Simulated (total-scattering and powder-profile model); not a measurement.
# CaMgAsO₄F: the same powder, randomly packed and textured

CaMgAsO₄F (space group C2/c, No. 15), a = 6.681 Å, b = 8.950 Å, c = 7.047 Å and β = 113.1°. The lines were simulated for Cu Kα₁ radiation, once for crystallites that point in all directions alike and once for a sample with a preferred orientation. Lines that stand closer than their width are drawn as one, and each pattern is scaled to its own strongest.

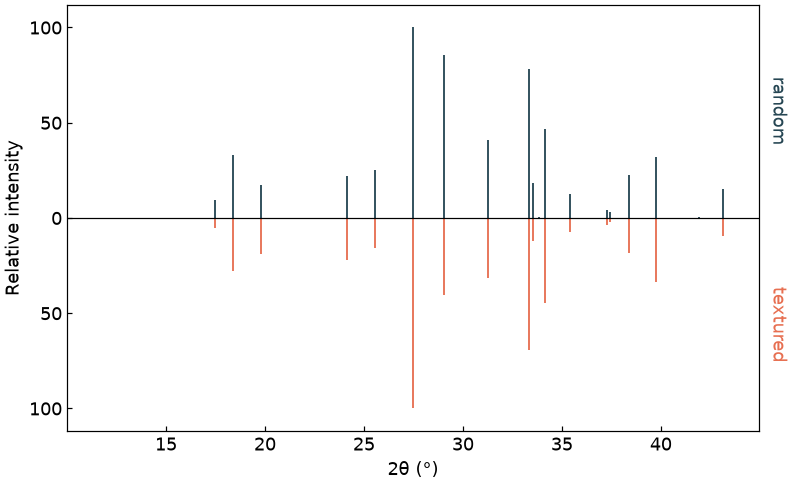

(200) at 29.0° changes most, from 86 % to 40 % of the strongest peak. The texture follows the March–Dollase function with parameter 1.2, over 1: crystallites lie mostly with (100) planes standing on the sample's surface, as needles do, and reflections of planes near to (100) lose. Positions don't change, so such a pattern still fits the lattice but not the intensities that the structure alone would give.
